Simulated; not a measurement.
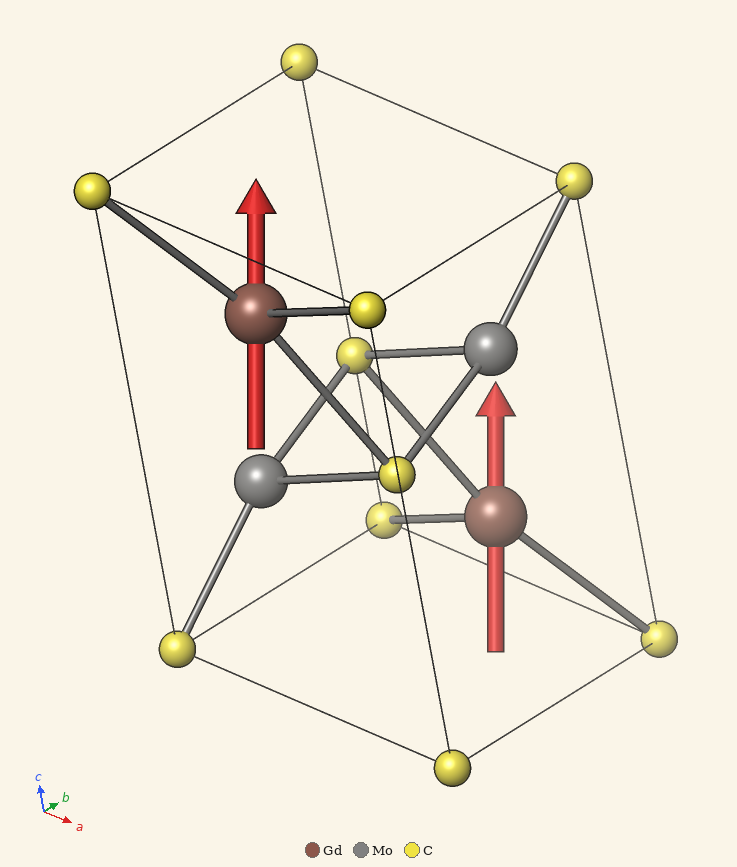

A ball-and-stick rendering, viewed slightly off an axis. Lines trace the edges of the cell (the run's own, in a reduced setting). Arrows are the site magnetic moments above 0.25 μB (those induced on non-metal atoms are left out); longer means larger, and red and blue are up and down (without spin-orbit coupling the axis itself is arbitrary).

This is the state reached for Gd₂Mo₂C₃. Electronic-structure method: unnamed code, DFT r2SCAN, scalar-relativistic, plane waves, PAW. Parameters: 500 eV cutoff, k-points about 0.20 Å⁻¹ apart, Gaussian smearing of 0.05 eV, collinear spins.

What do the arrows say about the order?

Ferromagnetic (within this cell). Site moments: 2 Gd +6.9 μB. The net spin moment of the whole cell is 14.1 μB.

The structure comes from a measured structure from the Crystallography Open Database. It was relaxed at fixed volume with DFT r2SCAN, scalar-relativistic, plane waves, PAW.

Run time: the r2SCAN fixed-volume relaxation behind this (7 atoms in its input) took 10 min of wall time on 4 threads of Arm Neoverse N1, with a peak memory of 2.2 GiB. The host was shared, and the program was a development build.
